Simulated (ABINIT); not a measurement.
## CdS (Greenockite): making up for missing bands

Can a closure trick stand in for empty bands in GW on CdS (Greenockite)?

Calculated with ABINIT 10.8.3; PBE and many-body steps on it, plane waves.

### 1. Starting point

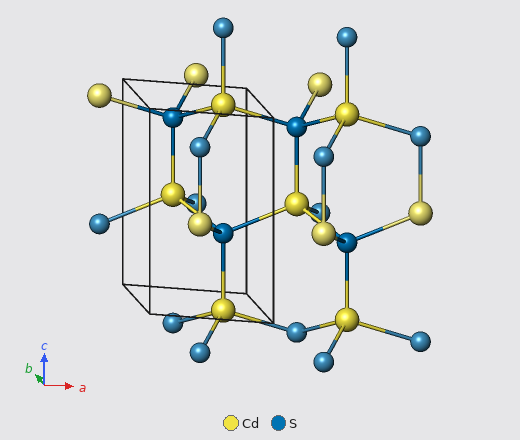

The starting structure, seen slightly off an axis (cadmium yellow, sulfur blue). 2×1×1 cells are drawn. Some periodic images of atoms are drawn too.

The cell and positions come from the Crystallography Open Database and are kept as given unless a step says otherwise.

### 2. Empty states on the mesh, 3×3×2 mesh, 180 bands

This step: ABINIT 10.8.3; DFT, PBE, plane waves, norm-conserving pseudopotentials.

The sums over transitions need many empty states on a uniform mesh; this step solves for them.

run.abi reads:

```
acell 3*1.0 Angstrom
rprim 
  4.137000000025 -0.000000000006 0.000000000000
  -2.068500000008 3.582747095481 0.000000000000
  0.000000000000 0.000000000000 6.714400000000
ntypat 2
znucl 48 16
natom 4
typat 1 1 2 2
xred 
  0.666666666667 0.333333333333 0.000000000000
  0.333333333333 0.666666666667 0.500000000000
  0.666666666667 0.333333333333 0.375000000000
  0.333333333333 0.666666666667 0.875000000000
pp_dirpath "pseudos"
pseudos "Cd.upf, S.upf"
ecut 47
ngkpt 3 3 2
nshiftk 1
shiftk 0 0 0
kptopt 1
chksymbreak 0
iscf -2
irdden 1
istwfk *1
nband 180
nbdbuf 16
tolwfr 1e-09
nstep 60
prtvol 0
indata_prefix "in"
outdata_prefix "out"
tmpdata_prefix "tmp"
```

Launch:

```console
> OMP_NUM_THREADS=1 mpirun -n 6 abinit run.abi > log
```

Numbers of over 12 decimals in the logs are rounded to 6 here.

What it wrote:

```text
.Version 10.8.3 of ABINIT. v10.8.2 released Aug 2026.

 Symmetries : space group P6_3 m c (#186); Bravais hP (primitive hexag.)
[... echo of the input left out ...]
== DATASET  1 ==================================================================
-   mpi_nproc: 6, omp_nthreads: 1 (-1 if OMP is not activated)

--- !DatasetInfo
iteration_state: {dtset: 1, }
dimensions: {natom: 4, nkpt: 6, mband: 180, nsppol: 1, nspinor: 1, nspden: 1, mpw: 10374, }
cutoff_energies: {ecut:  47.0, pawecutdg:  -1.0, }
[...]
2.53749    2.58847    2.58847    2.59387    2.59434    2.59446    2.59446    2.66584
   2.68749    2.71610    2.71610    2.72016    2.74279    2.74284    2.75945    2.75979
   2.77441    2.78282    2.78303    2.80022
 prteigrs : prtvol=0 or 1, do not print more k-points.

== END DATASET(S) ==============================================================
================================================================================

 -outvars: echo values of variables after computation  --------
            nband         180
             nkpt           6
          spgroup         186
 [... the other variables as echoed above ...]

 Calculation completed.
```

Wall time 86 s (6 MPI ranks of Arm Neoverse V2, shared host); peak memory 0.79 GiB; 8.5 min of CPU time.

This step gave:

| Property | Result |
| --- | --- |
| gap | 1.198 eV |
| k of the valence top | 0, 0, 0 |
| k of the conduction bottom | 0, 0, 0 |
| least direct gap | 1.198 eV |
| k points computed | 6 |
| lowest point of the top converged band, above the valence top | 65.1359 eV |

On this mesh the gap is 1.198 eV.

The density comes from a self-consistent run that is not shown.

### 3. Screening, 3×3×2 mesh, 164 bands, screening to 152.4 eV

The RPA dielectric matrix is built and inverted for each q.

This step: RPA screening on PBE, plane waves, norm-conserving pseudopotentials.

Edit run.abi of step 2 so:

```diff
@@ -22,10 +22,11 @@
 chksymbreak 0
-iscf -2
-irdden 1
 istwfk *1
-nband 180
-nbdbuf 16
-tolwfr 1e-09
-nstep 60
-prtvol 0
+occopt 1
+irdwfk 1
+optdriver 3
+nband 164
+ecuteps 5.6
+inclvkb 2
+awtr 1
+symchi 1
 indata_prefix "in"
```

Launch:

```console
> OMP_NUM_THREADS=1 mpirun -n 8 abinit run.abi > log
```

What it wrote:

```text
.Version 10.8.3 of ABINIT. v10.8.2 released Aug 2026.

 Symmetries : space group P6_3 m c (#186); Bravais hP (primitive hexag.)
[... echo of the input left out ...]
== DATASET  1 ==================================================================
-   mpi_nproc: 8, omp_nthreads: 1 (-1 if OMP is not activated)

--- !DatasetInfo
iteration_state: {dtset: 1, }
dimensions: {natom: 4, nkpt: 6, mband: 164, nsppol: 1, nspinor: 1, nspden: 1, mpw: 10374, }
cutoff_energies: {ecut:  47.0, pawecutdg:  -1.0, }
electrons: {nelect:   5.20000000E+01, charge:   0.00000000E+00, occopt:   1.00000000E+00, tsmear:   1.00000000E-02, }

 SCREENING: Calculation of the susceptibility and dielectric matrices

 Based on a program developped by R.W. Godby, V. Olevano, G. Onida, and L. Reining.
 Incorporated in ABINIT by V. Olevano, G.-M. Rignanese, and M. Torrent.
.Using double precision arithmetic ; gwpc =  8

[... cell and pseudopotentials left out ...]
--------------------------------------------------------------------------------

 ==== K-mesh for the wavefunctions ====
 Number of points in the irreducible wedge :     6
[... list of points left out ...]
 Together with 12 symmetry operations and time-reversal symmetry
 yields    18 points in the full Brillouin Zone.

 ==== Q-mesh for the screening function ====
 Number of points in the irreducible wedge :     6
[... list of points left out ...]
 Together with 12 symmetry operations and time-reversal symmetry
 yields    18 points in the full Brillouin Zone.

 setmesh: FFT mesh size selected  =    30x   30x   54
          total number of points  =        48600

 vcoul_init : cutoff-mode = AUXILIARY_FUNCTION
 q-points for optical limit:   1
     1)      0.000010    0.000020    0.000030

- screening: taking advantage of time-reversal symmetry
- Maximum band index for partially occupied states nbvw = 26
- Remaining bands to be divided among processors   nbcw = 138
- Number of bands treated by each node ~17

 Number of electrons calculated from density =   52.0000; Expected =   52.0000
 average of density, n =  0.077428
 r_s =    1.4555
 omega_plasma =   26.8414 [eV]

 calculating chi0 at frequencies [eV] :
  1    0.000000E+00    0.000000E+00
  2    0.000000E+00    2.684136E+01

--------------------------------------------------------------------------------
  q-point number  1        q = ( 0.000000, 0.000000, 0.000000) [r.l.u.]
--------------------------------------------------------------------------------
[... chi0 elements left out ...]
 For q-point:  0.000010 0.000020 0.000030
  dielectric constant =  13.5751
  dielectric constant without local fields =  14.3768

  Average fulfillment of the sum rule on Im[epsilon] for q-point    1 :     59.70  [%]
[... wings left out ...]
  q-point number  2        q = ( 0.333333, 0.000000, 0.000000) [r.l.u.]
--------------------------------------------------------------------------------
[... chi0 elements left out ...]
  Average fulfillment of the sum rule on Im[epsilon] for q-point    2 :     64.44  [%]

 [... 4 further q-points ...]
```

The job ended after 42 s (8 MPI ranks; peak memory 2.8 GiB; 5.6 min of CPU time).

This step gave:

- ε∞ with local fields, on this mesh, along the program's q direction: 13.58
- the same without local fields: 14.38
- plasma frequency: 26.84 eV
- plane waves in the screening matrix: 403

Local fields lower ε∞ by 6 %. On a Γ-centred mesh this coarse the value itself is usually too large, while a short band sum pulls it down.

### 4. 164 bands

The self-energy is evaluated for the states that the input lists, and the levels follow from it, in one-shot runs by the linearised quasiparticle equation.

This step: G0W0 on PBE, plane waves, norm-conserving pseudopotentials.

Edit run.abi of step 3 so:

```diff
@@ -25,8 +25,15 @@
 irdwfk 1
-optdriver 3
+optdriver 4
 nband 164
+gwcalctyp 0
+ecutsigx 47
+symsigma 1
+nkptgw 1
+kptgw 
+  0.0000000000 0.0000000000 0.0000000000
+bdgw 
+  25 28
 ecuteps 5.6
-inclvkb 2
-awtr 1
-symchi 1
+irdscr 1
+ppmodel 1
 indata_prefix "in"
```

What it wrote:

```text
.Version 10.8.3 of ABINIT. v10.8.2 released Aug 2026.

 Symmetries : space group P6_3 m c (#186); Bravais hP (primitive hexag.)
[... echo of the input left out ...]
== DATASET  1 ==================================================================
-   mpi_nproc: 8, omp_nthreads: 1 (-1 if OMP is not activated)

--- !DatasetInfo
iteration_state: {dtset: 1, }
dimensions: {natom: 4, nkpt: 6, mband: 164, nsppol: 1, nspinor: 1, nspden: 1, mpw: 10374, }
cutoff_energies: {ecut:  47.0, pawecutdg:  -1.0, }
electrons: {nelect:   5.20000000E+01, charge:   0.00000000E+00, occopt:   1.00000000E+00, tsmear:   1.00000000E-02, }

 SIGMA: Calculation of the GW corrections

 Based on a program developped by R.W. Godby, V. Olevano, G. Onida, and L. Reining.
 Incorporated in ABINIT by V. Olevano, G.-M. Rignanese, and M. Torrent.
.Using double precision arithmetic ; gwpc =  8

[... cell and pseudopotentials left out ...]
--------------------------------------------------------------------------------

 ==== K-mesh for the wavefunctions ====
 Number of points in the irreducible wedge :     6
[... list of points left out ...]
 Together with 12 symmetry operations and time-reversal symmetry
 yields    18 points in the full Brillouin Zone.

 ==== Q-mesh for screening function ====
 Number of points in the irreducible wedge :     6
[... list of points left out ...]
 Together with 12 symmetry operations and time-reversal symmetry
 yields    18 points in the full Brillouin Zone.

 vcoul_init : cutoff-mode = AUXILIARY_FUNCTION
 q-points for optical limit:   1
     1)      0.000010    0.000020    0.000030
 setmesh: FFT mesh size selected  =    45x   45x   80
          total number of points  =       162000

 Number of electrons calculated from density =   52.0000; Expected =   52.0000
 average of density, n =  0.077428
 r_s =    1.4555
 omega_plasma =   26.8414 [eV]

 === KS Band Gaps ===
  >>>> For spin  1
   Minimum direct gap =   1.1981 [eV], located at k-point      :   0.0000  0.0000  0.0000
   Fundamental gap    =   1.1981 [eV], Top of valence bands at :   0.0000  0.0000  0.0000
                                       Bottom of conduction at :   0.0000  0.0000  0.0000
 SIGMA fundamental parameters:
 PLASMON POLE MODEL  1
 number of plane-waves for SigmaX                10251
 number of plane-waves for SigmaC and W            403
 number of plane-waves for wavefunctions         10251
 number of bands                                   164
 number of independent spin polarizations            1
 number of spinorial components                      1
 number of k-points in IBZ                           6
 number of q-points in IBZ                           6
 number of symmetry operations                      12
 number of k-points in BZ                           18
 number of q-points in BZ                           18
 number of frequencies for dSigma/dE                 9
 frequency step for dSigma/dE [eV]                0.25
 number of omega for Sigma on real axis              0
 max omega for Sigma on real axis  [eV]           0.00
 zcut for avoiding poles [eV]                     0.10

 EPSILON^-1 parameters (SCR file):
 dimension of the eps^-1 matrix on file            403
 dimension of the eps^-1 matrix used               403
 number of plane-waves for wavefunctions         10251
 number of bands                                   164
 number of q-points in IBZ                           6
 number of frequencies                               2
 number of real frequencies                          1
 number of imag frequencies                          1

 matrix elements of self-energy operator (all in [eV])

 Perturbative Calculation

--- !SelfEnergy_ee
iteration_state: {dtset: 1, }
kpoint     : [   0.000,    0.000,    0.000, ]
spin       : 1
KS_gap     :    1.198
QP_gap     :    2.034
Delta_QP_KS:    0.836
data: !SigmaeeData |
     Band     E0 <VxcDFT>   SigX SigC(E0)      Z dSigC/dE  Sig(E)    E-E0       E
       25   4.369 -15.331 -18.293   2.339   0.780  -0.283 -15.817  -0.485   3.884
       26   4.369 -15.331 -18.293   2.339   0.780  -0.283 -15.817  -0.485   3.884
       27   5.567 -10.684  -6.575  -3.678   0.813  -0.230 -10.333   0.350   5.918
       28   7.145 -11.042  -6.562  -3.896   0.815  -0.227 -10.566   0.475   7.620

== END DATASET(S) ==============================================================
================================================================================

 -outvars: echo values of variables after computation  --------
           etotal      0.0000000000E+00
            nband         164
             nkpt           6
          spgroup         186
 [... the other variables as echoed above ...]

 Calculation completed.
```

The job ended after 6.2 s (8 MPI ranks; peak memory 2.2 GiB).

This step gave:

- G0W0 gap on the points computed: 2.034 eV
- starting gap on the mesh: 1.198 eV
- k of the valence top: 0, 0, 0
- k of the conduction bottom: 0, 0, 0
- Z at the valence top: 0.78
- Z at the conduction bottom: 0.813
- least direct G0W0 gap on the computed points: 2.034 eV

The gap on the mesh goes from 1.20 eV to 2.03 eV, a correction of +0.84 eV.

### 5. Screening, 3×3×2 mesh, 38 bands, screening to 152.4 eV

This step: RPA screening on PBE, plane waves, norm-conserving pseudopotentials.

Edit run.abi of step 4 so:

```diff
@@ -25,15 +25,8 @@
 irdwfk 1
-optdriver 4
-nband 164
-gwcalctyp 0
-ecutsigx 47
-symsigma 1
-nkptgw 1
-kptgw 
-  0.0000000000 0.0000000000 0.0000000000
-bdgw 
-  25 28
+optdriver 3
+nband 38
 ecuteps 5.6
-irdscr 1
-ppmodel 1
+inclvkb 2
+awtr 1
+symchi 1
 indata_prefix "in"
```

What it wrote:

```text
.Version 10.8.3 of ABINIT. v10.8.2 released Aug 2026.

 Symmetries : space group P6_3 m c (#186); Bravais hP (primitive hexag.)
[... echo of the input left out ...]
== DATASET  1 ==================================================================
-   mpi_nproc: 8, omp_nthreads: 1 (-1 if OMP is not activated)

--- !DatasetInfo
iteration_state: {dtset: 1, }
dimensions: {natom: 4, nkpt: 6, mband: 38, nsppol: 1, nspinor: 1, nspden: 1, mpw: 10374, }
cutoff_energies: {ecut:  47.0, pawecutdg:  -1.0, }
electrons: {nelect:   5.20000000E+01, charge:   0.00000000E+00, occopt:   1.00000000E+00, tsmear:   1.00000000E-02, }

 SCREENING: Calculation of the susceptibility and dielectric matrices

 Based on a program developped by R.W. Godby, V. Olevano, G. Onida, and L. Reining.
 Incorporated in ABINIT by V. Olevano, G.-M. Rignanese, and M. Torrent.
.Using double precision arithmetic ; gwpc =  8

[... cell and pseudopotentials left out ...]
--------------------------------------------------------------------------------

 ==== K-mesh for the wavefunctions ====
 Number of points in the irreducible wedge :     6
[... list of points left out ...]
 Together with 12 symmetry operations and time-reversal symmetry
 yields    18 points in the full Brillouin Zone.

 ==== Q-mesh for the screening function ====
 Number of points in the irreducible wedge :     6
[... list of points left out ...]
 Together with 12 symmetry operations and time-reversal symmetry
 yields    18 points in the full Brillouin Zone.

 setmesh: FFT mesh size selected  =    30x   30x   54
          total number of points  =        48600

 vcoul_init : cutoff-mode = AUXILIARY_FUNCTION
 q-points for optical limit:   1
     1)      0.000010    0.000020    0.000030

- screening: taking advantage of time-reversal symmetry
- Maximum band index for partially occupied states nbvw = 26
- Remaining bands to be divided among processors   nbcw = 12
- Number of bands treated by each node ~1

 Number of electrons calculated from density =   52.0000; Expected =   52.0000
 average of density, n =  0.077428
 r_s =    1.4555
 omega_plasma =   26.8414 [eV]

 calculating chi0 at frequencies [eV] :
  1    0.000000E+00    0.000000E+00
  2    0.000000E+00    2.684136E+01

--------------------------------------------------------------------------------
  q-point number  1        q = ( 0.000000, 0.000000, 0.000000) [r.l.u.]
--------------------------------------------------------------------------------
[... chi0 elements left out ...]
 For q-point:  0.000010 0.000020 0.000030
  dielectric constant =  13.2613
  dielectric constant without local fields =  14.1098

  Average fulfillment of the sum rule on Im[epsilon] for q-point    1 :     13.37  [%]
[... wings left out ...]
  q-point number  2        q = ( 0.333333, 0.000000, 0.000000) [r.l.u.]
--------------------------------------------------------------------------------
[... chi0 elements left out ...]
  Average fulfillment of the sum rule on Im[epsilon] for q-point    2 :     18.65  [%]

 [... 4 further q-points ...]
```

Wall time 7.3 s (8 MPI ranks); peak memory 1.9 GiB.

Numbers from this step:

| Item | Value |
| --- | --- |
| ε∞ with local fields, on this mesh, along the program's q direction | 13.26 |
| the same without local fields | 14.11 |
| plasma frequency | 26.84 eV |
| plane waves in the screening matrix | 403 |

### 6. 38 bands

This step: G0W0 on PBE, plane waves, norm-conserving pseudopotentials.

Edit run.abi of step 5 so:

```diff
@@ -25,8 +25,15 @@
 irdwfk 1
-optdriver 3
+optdriver 4
 nband 38
+gwcalctyp 0
+ecutsigx 47
+symsigma 1
+nkptgw 1
+kptgw 
+  0.0000000000 0.0000000000 0.0000000000
+bdgw 
+  25 28
 ecuteps 5.6
-inclvkb 2
-awtr 1
-symchi 1
+irdscr 1
+ppmodel 1
 indata_prefix "in"
```

What it wrote:

```text
.Version 10.8.3 of ABINIT. v10.8.2 released Aug 2026.

 Symmetries : space group P6_3 m c (#186); Bravais hP (primitive hexag.)
[... echo of the input left out ...]
== DATASET  1 ==================================================================
-   mpi_nproc: 8, omp_nthreads: 1 (-1 if OMP is not activated)

--- !DatasetInfo
iteration_state: {dtset: 1, }
dimensions: {natom: 4, nkpt: 6, mband: 38, nsppol: 1, nspinor: 1, nspden: 1, mpw: 10374, }
cutoff_energies: {ecut:  47.0, pawecutdg:  -1.0, }
electrons: {nelect:   5.20000000E+01, charge:   0.00000000E+00, occopt:   1.00000000E+00, tsmear:   1.00000000E-02, }

 SIGMA: Calculation of the GW corrections

 Based on a program developped by R.W. Godby, V. Olevano, G. Onida, and L. Reining.
 Incorporated in ABINIT by V. Olevano, G.-M. Rignanese, and M. Torrent.
.Using double precision arithmetic ; gwpc =  8

[... cell and pseudopotentials left out ...]
--------------------------------------------------------------------------------

 ==== K-mesh for the wavefunctions ====
 Number of points in the irreducible wedge :     6
[... list of points left out ...]
 Together with 12 symmetry operations and time-reversal symmetry
 yields    18 points in the full Brillouin Zone.

 ==== Q-mesh for screening function ====
 Number of points in the irreducible wedge :     6
[... list of points left out ...]
 Together with 12 symmetry operations and time-reversal symmetry
 yields    18 points in the full Brillouin Zone.

 vcoul_init : cutoff-mode = AUXILIARY_FUNCTION
 q-points for optical limit:   1
     1)      0.000010    0.000020    0.000030
 setmesh: FFT mesh size selected  =    45x   45x   80
          total number of points  =       162000

 Number of electrons calculated from density =   52.0000; Expected =   52.0000
[...]
number of k-points in IBZ                           6
 number of q-points in IBZ                           6
 number of symmetry operations                      12
 number of k-points in BZ                           18
 number of q-points in BZ                           18
 number of frequencies for dSigma/dE                 9
 frequency step for dSigma/dE [eV]                0.25
 number of omega for Sigma on real axis              0
 max omega for Sigma on real axis  [eV]           0.00
 zcut for avoiding poles [eV]                     0.10

 EPSILON^-1 parameters (SCR file):
 dimension of the eps^-1 matrix on file            403
 dimension of the eps^-1 matrix used               403
 number of plane-waves for wavefunctions         10251
 number of bands                                    38
 number of q-points in IBZ                           6
 number of frequencies                               2
 number of real frequencies                          1
 number of imag frequencies                          1

 matrix elements of self-energy operator (all in [eV])

 Perturbative Calculation

--- !SelfEnergy_ee
iteration_state: {dtset: 1, }
kpoint     : [   0.000,    0.000,    0.000, ]
spin       : 1
KS_gap     :    1.198
QP_gap     :    2.268
Delta_QP_KS:    1.070
data: !SigmaeeData |
     Band     E0 <VxcDFT>   SigX SigC(E0)      Z dSigC/dE  Sig(E)    E-E0       E
       25   4.369 -15.331 -18.293   3.395   0.779  -0.283 -14.993   0.338   4.708
       26   4.369 -15.331 -18.293   3.395   0.779  -0.283 -14.993   0.338   4.708
       27   5.567 -10.684  -6.575  -2.381   0.815  -0.227  -9.275   1.408   6.976
       28   7.145 -11.042  -6.562  -2.427   0.818  -0.223  -9.364   1.678   8.823

== END DATASET(S) ==============================================================
================================================================================

 -outvars: echo values of variables after computation  --------
           etotal      0.0000000000E+00
            nband          38
             nkpt           6
          spgroup         186
 [... the other variables as echoed above ...]

 Calculation completed.
```

Run time: 3.6 s. Hardware: 8 MPI ranks; peak memory 1.6 GiB; 28 s of CPU time.

Numbers from this step:

| Property | Result |
| --- | --- |
| G0W0 gap on the points computed | 2.268 eV |
| starting gap on the mesh | 1.198 eV |
| k of the valence top | 0, 0, 0 |
| k of the conduction bottom | 0, 0, 0 |
| Z at the valence top | 0.779 |
| Z at the conduction bottom | 0.815 |
| least direct G0W0 gap on the computed points | 2.268 eV |

Against G0W0 in ABINIT (3×3×2 mesh, 164 bands, screening to 152.4 eV, Godby-Needs plasmon pole), the gap moves by +0.234 eV.

(Part 1 of 2 ends here.)

[Paths, hosts, dates, memory and timing lines, banners, echoed tables and standing remarks are left out of the program output.]

[Logs are printed without paths, hosts, clocks, repeated set-up lines and the standing remarks that a program may print on its own settings, such as how far it seeks lower states.]

[Runs of the session that timed out or met a known fault of the program may be left out.]

[Hosts, paths, dates, database ids (printed as entryN), source tags and the programs' standing remarks are cut or masked in the printed files.]

[G0W0 gaps are taken among the corrected bands and points alone; a level outside them can change the order at an edge.]

[Where the unnamed code stands beside ABINIT at settings called matched, ABINIT's density can come from a denser mesh and the files from another edition; pairs whose starting gaps differed by over 0.03 eV were left out, so agreement reads better than it is.]
